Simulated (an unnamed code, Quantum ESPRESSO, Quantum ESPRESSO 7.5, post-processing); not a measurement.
## Na(110), 5 layers against a metal electrode

Aim: potential against charge for Na(110), 5 layers facing a metal electrode, and the capacitance that follows.

Main program and level: Quantum ESPRESSO 7.5; plane-wave DFT, PBE, GBRV ultrasoft pseudopotentials (geometry by the unnamed code with PAW datasets; geometry under PBE).

**What experiment says.**

“Anisotropic work function of elemental crystals” (2019, arxiv:1902.07811) quotes from earlier work for Na (polycrystalline sample, no single face): work function, loosely compared (polycrystalline sample, no single face) 2.75 eV.

Report form: the programs' logs are mostly left out.

### 1. The structure

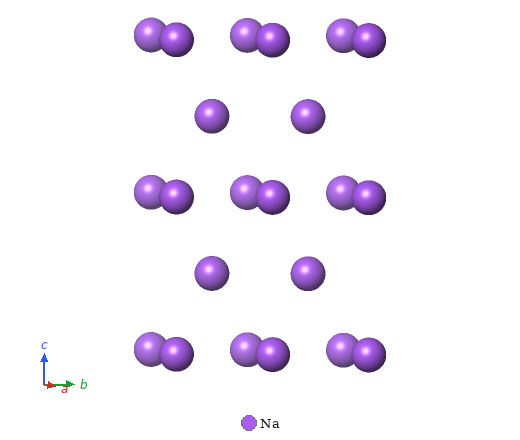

The cell as given, from the side, with the c axis up (sodium purple). 1×2×1 cells are drawn. Some periodic images of atoms are drawn too.

The cell holds 5 atoms: 5 Na. Its edges and angles: a = 3.663 Å, b = 3.663 Å, c = 26.964 Å, α = 90.0°, β = 90.0°, γ = 70.5°. It derives from Na. Vacuum lies along c.

### 2. Geometry from the unnamed code

A relaxation in the unnamed code fixes the structure of this slab for the runs on it.

File input.yaml:

```yaml
crystal:
  lattice:
    - [2.9910616844, -2.115, 0.0]
    - [2.9910616844, 2.115, 0.0]
    - [0.0, 0.0, 26.9642467377]
  atoms:
    - { symbol: Na, position: [0.0, 0.0, 0.2781460974] }
    - { symbol: Na, position: [0.5, 0.5, 0.3890730487] }
    - { symbol: Na, position: [0.0, 0.0, 0.5] }
    - { symbol: Na, position: [0.5, 0.5, 0.6109269513] }
    - { symbol: Na, position: [0.0, 0.0, 0.7218539026] }
kpoints:
  mp_grid: { grid: [8, 8, 1] }
hamiltonian:
  xc: pbe
scf:
  occupations: { method: fermi_dirac, width: 0.1 }
  convergence: { dr2_threshold: 1.0e-08 }
efield:
  axis: 3
  dipole_correction: true
  ramp_position: 0.97
  ramp_width: 0.04
relax:
  f_tol: 0.01
  constraints: [{ sites: [0, 1, 2] }]
output:
  write_potential: true
  write_density: true
  volumetric_format: npy
```

Command:

```sh
> dft run input.yaml --threads 4 --pin off --max-ram 8192MiB --backend cpu --events-out ev --progress --plain --runs-dir out
```

Wall time 9.1 s (4 threads of Intel Xeon Platinum 8375C at 2.90GHz (Ice Lake), shared host); peak memory 0.66 GiB; 34 s of CPU time.

Relaxation path:

| step | energy less that of the first step (eV) | largest force component (eV/Å) |
| --- | --- | --- |
| 1 | 0.0000 | 0.0248 |
| 2 | -0.0005 | 0.0209 |
| 3 | -0.0014 | 0.0049 |
| 4 | -0.0015 | 0.0035 |

Forces are held to the 4 operations that the run works with; a distortion that breaks them can't arise in this run.

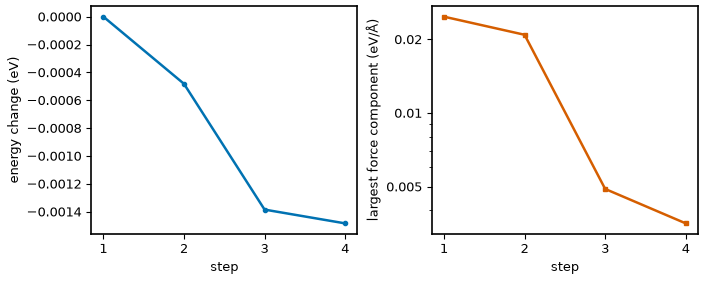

Energy and largest force along the relaxation.

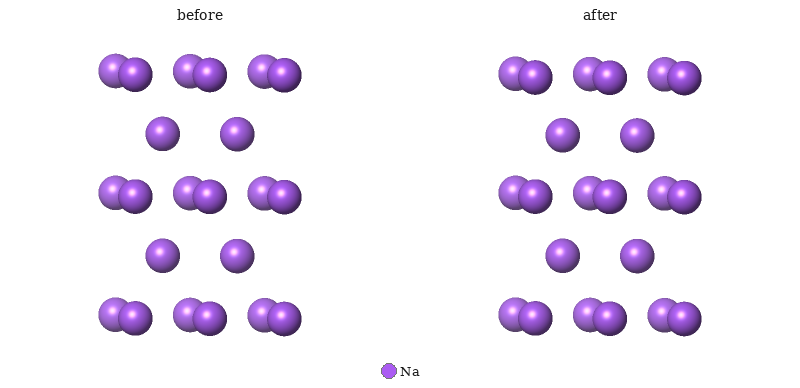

The structure before and after the relaxation, drawn at the same scale.

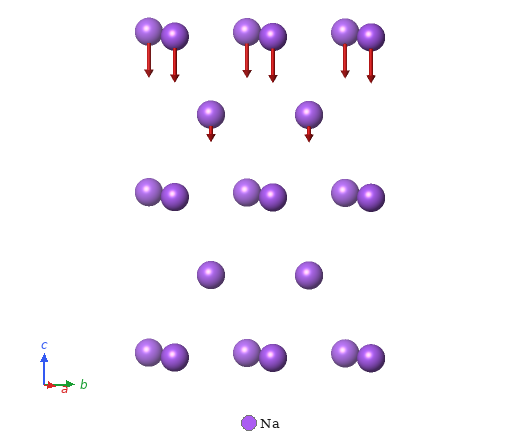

Displacements in the relaxation, exaggerated; the longest in the cell stands for 0.14 Å. 1×2×1 cells are drawn. Some periodic images of atoms are drawn too.

The atoms that moved most (Å):

| atom | dx | dy | dz | length |
| --- | --- | --- | --- | --- |
| Na5 | 0.000 | 0.000 | -0.136 | 0.136 |
| Na4 | 0.000 | 0.000 | -0.064 | 0.064 |

The relaxed structure:

```xyz
5
Lattice="2.9911 -2.1150 0.0000 2.9911 2.1150 0.0000 0.0000 0.0000 26.9642" Properties=species:S:1:pos:R:3
Na    0.0000    0.0000    7.5000
Na    2.9911    0.0000   10.4911
Na    0.0000    0.0000   13.4821
Na    2.9911    0.0000   16.4095
Na    0.0000    0.0000   19.3282
```

 Held were the atoms numbered 1, 2 and 3; the forces quoted are those on the free ones.

Numbers from this step:

| Property | Result |
| --- | --- |
| free energy | -7431.7838 eV |
| energy at zero smearing | -7431.7397 eV |
| smearing term TS | 0.08813 eV |
| Fermi energy | -0.2748 eV |
| symmetry operations | 4 |
| work function of the upper face | 2.838 eV |
| work function of the lower face | 2.849 eV |
| dipole along the normal | 7.19e-4 e·Å |

### 3. Self-consistent run: charge -0.038 e

ESM with bc3 puts vacuum below and a metal electrode at the cell's upper end, z = c/2, which holds the counter charge and sets the zero of potential. tot_charge counts missing electrons, so a negative value adds electrons. The energies and forces that the log prints for charged cells are not used here.

Level of this step: plane-wave DFT, PBE, GBRV ultrasoft pseudopotentials (Quantum ESPRESSO 7.5).

File q0.in:

```
&control
  prefix = 'q0'
  outdir = './out'
  pseudo_dir = './pseudo'
  calculation = 'scf'
  tprnfor = .true.
/
&system
  ibrav = 0
  nat = 5
  ntyp = 1
  ecutwfc = 40
  ecutrho = 200
  occupations = 'smearing'
  smearing = 'mv'
  degauss = 0.02
  assume_isolated = 'esm'
  esm_bc = 'bc3'
  tot_charge = -0.038
/
&electrons
  conv_thr = 1e-08
  mixing_beta = 0.4
  electron_maxstep = 120
  mixing_mode = 'local-TF'
/
ATOMIC_SPECIES
  Na  22.9898  na_pbe_v1.5.uspp.F.UPF
CELL_PARAMETERS angstrom
  2.99106168440000 -2.11500000000000 0.00000000000000
  2.99106168440000 2.11500000000000 0.00000000000000
  0.00000000000000 0.00000000000000 26.96424673770000
ATOMIC_POSITIONS crystal
  Na  0.000000000000 0.000000000000 -0.163702037060
  Na  0.500000000000 0.500000000000 -0.052775085760
  Na  0.000000000000 0.000000000000 0.058151865540
  Na  0.500000000000 0.500000000000 0.166716836391
  Na  0.000000000000 0.000000000000 0.274960476028
K_POINTS automatic
  8 8 1 0 0 0
```

Command:

```sh
> OMP_NUM_THREADS=1 mpirun -n 4 pw.x -nk 4 -in q0.in > q0.out
```

This step gave:

```
Fermi energy                                                   : -0.9349 eV
slope of the potential below                                   : -0.003497 eV/Å
vacuum line at the lower end of the cell, over the Fermi level : 2.861 eV
slope of the potential above                                   : -0.5368 eV/Å
vacuum line at the upper end of the cell, over the Fermi level : 0.9374 eV
```

The potential energy, planar mean oscillates, so the rows of the table below give means over windows of 2.92 Å about each position, cut where the curve ends. Its maxima inside the range that stand out by 2 % of the span (Å: eV): -4.4: 23.5, -2.9: 1.83, -1.5: 23.5, 0.1: 1.85, 1.6: 23.7, 3.0: 1.77, 4.5: 23.7, 6.0: 1.72, 7.4: 23.6, 9.9: 2.51. Its minima: -5.2: 0.233, -3.6: 0.607, -2.2: 0.534, -0.7: 0.591, 0.8: 0.538, 2.4: 0.527, 3.7: 0.519, 5.3: 0.462, 6.6: 0.519, 8.2: 0.242.

Electrostatic potential energy of an electron; zero at the Fermi level. Potential energy, planar mean against z; means over each step:

```
 z (Å)  potential energy, planar mean (eV)
-12.02                                2.86
 -9.10                                2.84
 -6.18                                2.86
 -3.26                                6.98
 -0.34                                7.10
  2.58                                7.31
  5.50                                7.32
  8.42                                7.27
 11.34                                2.01
```

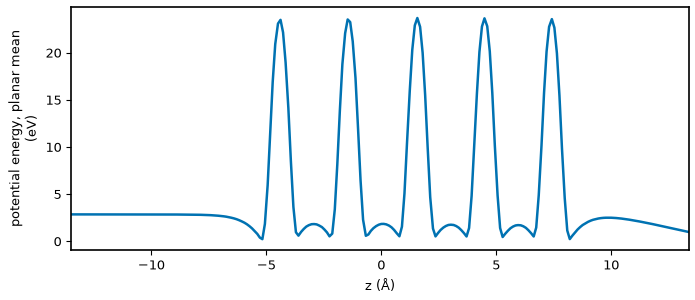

Potential energy, planar mean, plotted against z.

The run needed 26 iterations to bring the estimated error under 1e-08 Ry.

Inside the slab this potential holds the local part of the pseudopotentials, which can be repulsive at the nuclei; only its value in the vacuum has a meaning of its own.

Gauss's law asks for a slope of 180.95 q/A = -0.543 eV/Å in the gap; the run gives -0.537.

### 4. Self-consistent run: charge -0.019 e

The charge is stepped; where the run before has converged, its density is the start.

q1.in is the input of step 3 with these lines changed:

```diff
@@ -1,3 +1,3 @@
 &control
-  prefix = 'q0'
+  prefix = 'q1'
   outdir = './out'
@@ -18,3 +18,3 @@
   esm_bc = 'bc3'
-  tot_charge = -0.038
+  tot_charge = -0.019
 /
@@ -25,2 +25,3 @@
   mixing_mode = 'local-TF'
+  startingpot = 'file'
 /
```

Command:

```sh
> cp -r out/q0.save out/q1.save
> OMP_NUM_THREADS=1 mpirun -n 4 pw.x -nk 4 -in q1.in > q1.out
```

Numbers from this step:

```
Fermi energy                                                   : -1.824 eV
vacuum line at the lower end of the cell, over the Fermi level : 2.834 eV
slope of the potential above                                   : -0.2688 eV/Å
vacuum line at the upper end of the cell, over the Fermi level : 1.825 eV
```

The electrode's potential over the Fermi level goes from 0.937 to 1.825 eV, the far face's from 2.861 to 2.834 eV.

### 5. SCF with pw.x

q2.in is the input of step 4 with these lines changed:

```diff
@@ -1,3 +1,3 @@
 &control
-  prefix = 'q1'
+  prefix = 'q2'
   outdir = './out'
@@ -18,3 +18,3 @@
   esm_bc = 'bc3'
-  tot_charge = -0.019
+  tot_charge = 0.0
 /
```

Command:

```sh
> cp -r out/q1.save out/q2.save
> OMP_NUM_THREADS=1 mpirun -n 4 pw.x -nk 4 -in q2.in > q2.out
```

Read from the output:

| Property | Result |
| --- | --- |
| Fermi energy | -2.809 eV |
| vacuum line at the lower end of the cell, over the Fermi level | 2.831 eV |
| slope of the potential above | 0.001073 eV/Å |
| vacuum line at the upper end of the cell, over the Fermi level | 2.809 eV |

The run needed 18 iterations to bring the estimated error under 1e-08 Ry.

The electrode's potential over the Fermi level goes from 1.825 to 2.809 eV, the far face's from 2.834 to 2.831 eV.

### 6. SCF with pw.x: charge 0.019 e

q3.in is the input of step 5 with these lines changed:

```diff
@@ -1,3 +1,3 @@
 &control
-  prefix = 'q2'
+  prefix = 'q3'
   outdir = './out'
@@ -18,3 +18,3 @@
   esm_bc = 'bc3'
-  tot_charge = 0.0
+  tot_charge = 0.019
 /
```

Command:

```sh
> cp -r out/q2.save out/q3.save
> OMP_NUM_THREADS=1 mpirun -n 4 pw.x -nk 4 -in q3.in > q3.out
```

Numbers from this step:

```
Fermi energy                                                   : -3.864 eV
vacuum line at the lower end of the cell, over the Fermi level : 2.819 eV
slope of the potential above                                   : 0.2718 eV/Å
vacuum line at the upper end of the cell, over the Fermi level : 3.864 eV
```

The electrode's potential over the Fermi level goes from 2.809 to 3.864 eV, the far face's from 2.831 to 2.819 eV.

### 7. Self-consistent run: charge 0.038 e

q4.in is the input of step 6 with these lines changed:

```diff
@@ -1,3 +1,3 @@
 &control
-  prefix = 'q3'
+  prefix = 'q4'
   outdir = './out'
@@ -18,3 +18,3 @@
   esm_bc = 'bc3'
-  tot_charge = 0.019
+  tot_charge = 0.038
 /
```

Command:

```sh
> cp -r out/q3.save out/q4.save
> OMP_NUM_THREADS=1 mpirun -n 4 pw.x -nk 4 -in q4.in > q4.out
```

Read from the output:

* Fermi energy: -4.973 eV
* vacuum line at the lower end of the cell, over the Fermi level: 2.805 eV
* slope of the potential above: 0.5428 eV/Å
* vacuum line at the upper end of the cell, over the Fermi level: 4.972 eV

The electrode's potential over the Fermi level goes from 3.864 to 4.972 eV, the far face's from 2.819 to 2.805 eV.

### 8. SCF with pw.x: charge 0.0759 e

q5.in is the input of step 7 with these lines changed:

```diff
@@ -1,3 +1,3 @@
 &control
-  prefix = 'q4'
+  prefix = 'q5'
   outdir = './out'
@@ -18,3 +18,3 @@
   esm_bc = 'bc3'
-  tot_charge = 0.038
+  tot_charge = 0.0759
 /
```

Command:

```sh
> cp -r out/q4.save out/q5.save
> OMP_NUM_THREADS=1 mpirun -n 4 pw.x -nk 4 -in q5.in > q5.out
```

Numbers from this step:

* Fermi energy: -7.315 eV
* vacuum line at the lower end of the cell, over the Fermi level: 2.800 eV
* slope of the potential above: 1.084 eV/Å
* vacuum line at the upper end of the cell, over the Fermi level: 7.313 eV

The electrode's potential over the Fermi level goes from 4.972 to 7.313 eV, the far face's from 2.805 to 2.800 eV.

Gauss's law asks for a slope of 180.95 q/A = 1.086 eV/Å in the gap; the run gives 1.084.

Each curve counts from the Fermi level of its own run.

The potential energy (potential at -0.038 e) oscillates, so the rows of the table below give means over windows of 2.92 Å about each position, cut where the curve ends. Its maxima inside the range that stand out by 2 % of the span (Å: eV): -4.4: 23.5, -2.9: 1.83, -1.5: 23.5, 0.1: 1.85, 1.6: 23.7, 3.0: 1.77, 4.5: 23.7, 6.0: 1.72, 7.4: 23.6, 9.9: 2.51. Its minima: -5.2: 0.233, -3.6: 0.607, -2.2: 0.534, -0.7: 0.591, 0.8: 0.538, 2.4: 0.527, 3.7: 0.519, 5.3: 0.462, 6.6: 0.519, 8.2: 0.242.

The runs together. The potential energy by z; means over each step:

```
 z (Å)  potential at -0.038 e (eV)  potential at -0.019 e (eV)  potential at 0 e (eV)  potential at 0.019 e (eV)  potential at 0.038 e (eV)  potential at 0.0759 e (eV)
-12.02                        2.86                        2.83                   2.83                       2.82                       2.81                        2.80
 -9.10                        2.84                        2.82                   2.82                       2.81                       2.80                        2.79
 -6.18                        2.86                        2.84                   2.85                       2.84                       2.83                        2.83
 -3.26                        6.98                        6.97                   6.98                       6.97                       6.97                        6.97
 -0.34                        7.10                        7.09                   7.10                       7.09                       7.09                        7.10
  2.58                        7.31                        7.31                   7.31                       7.31                       7.31                        7.32
  5.50                        7.32                        7.31                   7.32                       7.32                       7.32                        7.32
  8.42                        7.27                        7.26                   7.25                       7.25                       7.26                        7.31
 11.34                        2.01                        2.35                   2.78                       3.26                       3.79                        4.98
```

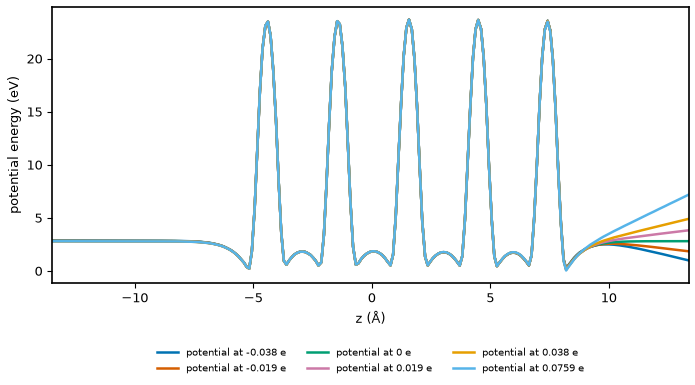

Potential energy, plotted against z.

### 9. Potential against charge, and the capacitance

Numbers from this step:

```
mean capacitance (straight-line fit) : 2.249 μF/cm²
effective gap ε₀/C                   : 3.938 Å
```

Electrode's potential less the Fermi level against charge of the slab:

```csv
charge of the slab (1e13 e/cm²),electrode's potential less the Fermi level (eV)
-3.00,0.937
-1.50,1.82
0.00,2.81
1.50,3.86
3.00,4.97
6.00,7.31
```

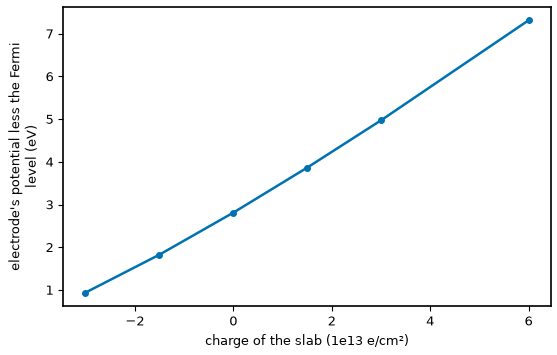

Electrode's potential less the Fermi level, plotted against charge of the slab.

Table of differential capacitance by charge of the slab:

| charge of the slab (1e13 e/cm²) | differential capacitance (μF/cm²) |
| --- | --- |
| -2.25 | 2.71 |
| -0.75 | 2.44 |
| 0.75 | 2.28 |
| 2.25 | 2.17 |
| 4.50 | 2.05 |

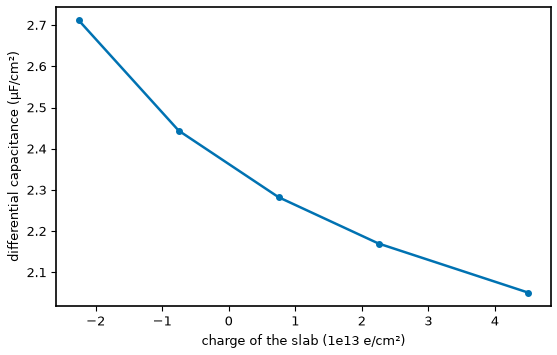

Differential capacitance against charge of the slab.

### 10. Ground state: constant Fermi level -5.0 eV

GC-SCF turns the question round: the Fermi level is set (gcscf_mu, against the electrode) and the charge is found.

mu0.in is the input of step 8 with these lines changed:

```diff
@@ -1,3 +1,3 @@
 &control
-  prefix = 'q5'
+  prefix = 'mu0'
   outdir = './out'
@@ -18,10 +18,14 @@
   esm_bc = 'bc3'
-  tot_charge = 0.0759
+  lgcscf = .true.
+  gcscf_mu = -5.0
+  gcscf_conv_thr = 0.001
 /
 &electrons
-  conv_thr = 1e-08
-  mixing_beta = 0.4
-  electron_maxstep = 120
-  mixing_mode = 'local-TF'
-  startingpot = 'file'
+  conv_thr = 1e-09
+  mixing_beta = 0.2
+  electron_maxstep = 160
+  mixing_mode = 'TF'
+  diagonalization = 'rmm-davidson'
+  diago_rmm_conv = .false.
+  diago_full_acc = .true.
 /
```

Command:

```sh
> OMP_NUM_THREADS=1 mpirun -n 4 pw.x -nk 4 -in mu0.in > mu0.out
```

This step gave:

```
Fermi energy                                                   : -5.000 eV
charge found by GC-SCF                                         : 0.03843 e
vacuum line at the lower end of the cell, over the Fermi level : 2.805 eV
slope of the potential above                                   : 0.5489 eV/Å
vacuum line at the upper end of the cell, over the Fermi level : 4.999 eV
```

The potential energy, planar mean oscillates, so the rows of the table below give means over windows of 2.92 Å about each position, cut where the curve ends. Its maxima inside the range that stand out by 2 % of the span (Å: eV): -4.4: 23.5, -2.9: 1.82, -1.5: 23.5, 0.1: 1.85, 1.6: 23.7, 3.0: 1.78, 4.5: 23.6, 6.0: 1.75, 7.4: 23.5. Its minima: -5.2: 0.219, -3.6: 0.597, -2.2: 0.513, -0.7: 0.590, 0.8: 0.525, 2.4: 0.528, 3.7: 0.518, 5.3: 0.451, 6.6: 0.548, 8.2: 0.103.

Electrostatic potential energy of an electron; zero at the Fermi level. Potential energy, planar mean against z; means over each step:

```csv
z (Å),"potential energy, planar mean (eV)"
-12.02,2.81
-9.10,2.80
-6.18,2.83
-3.26,6.97
-0.34,7.09
2.58,7.31
5.50,7.32
8.42,7.26
11.34,3.81
```

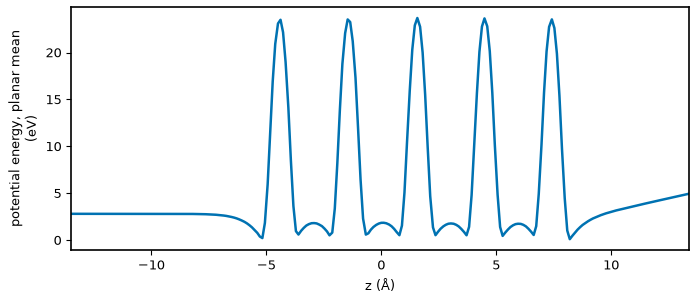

Potential energy, planar mean, plotted against z.

Gauss's law asks for a slope of 180.95 q/A = 0.550 eV/Å in the gap; the run gives 0.549.

### 11. SCF with pw.x: constant Fermi level -4.0 eV

mu1.in is the input of step 10 with these lines changed:

```diff
@@ -1,3 +1,3 @@
 &control
-  prefix = 'mu0'
+  prefix = 'mu1'
   outdir = './out'
@@ -19,3 +19,3 @@
   lgcscf = .true.
-  gcscf_mu = -5.0
+  gcscf_mu = -4.0
   gcscf_conv_thr = 0.001
```

Command:

```sh
> OMP_NUM_THREADS=1 mpirun -n 4 pw.x -nk 4 -in mu1.in > mu1.out
```

Read from the output:

* Fermi energy: -4.000 eV
* charge found by GC-SCF: 0.02138 e
* vacuum line at the lower end of the cell, over the Fermi level: 2.815 eV
* slope of the potential above: 0.3057 eV/Å
* vacuum line at the upper end of the cell, over the Fermi level: 3.999 eV

Gauss's law asks for a slope of 180.95 q/A = 0.306 eV/Å in the gap; the run gives 0.306.

[end of part 1 of 2]

[Logs are printed without paths, hosts, clocks, repeated set-up lines and the standing remarks that a program may print on its own settings, such as how far it seeks lower states.]

[Hosts, paths, dates, database ids (printed as entryN), source tags and the programs' standing remarks are cut or masked in the printed files.]

[Maps of the electrostatic potential energy from the unnamed code leave out the sawtooth potential of an applied field or a dipole correction, so their vacuum need not be flat; planar profiles and work functions include it.]
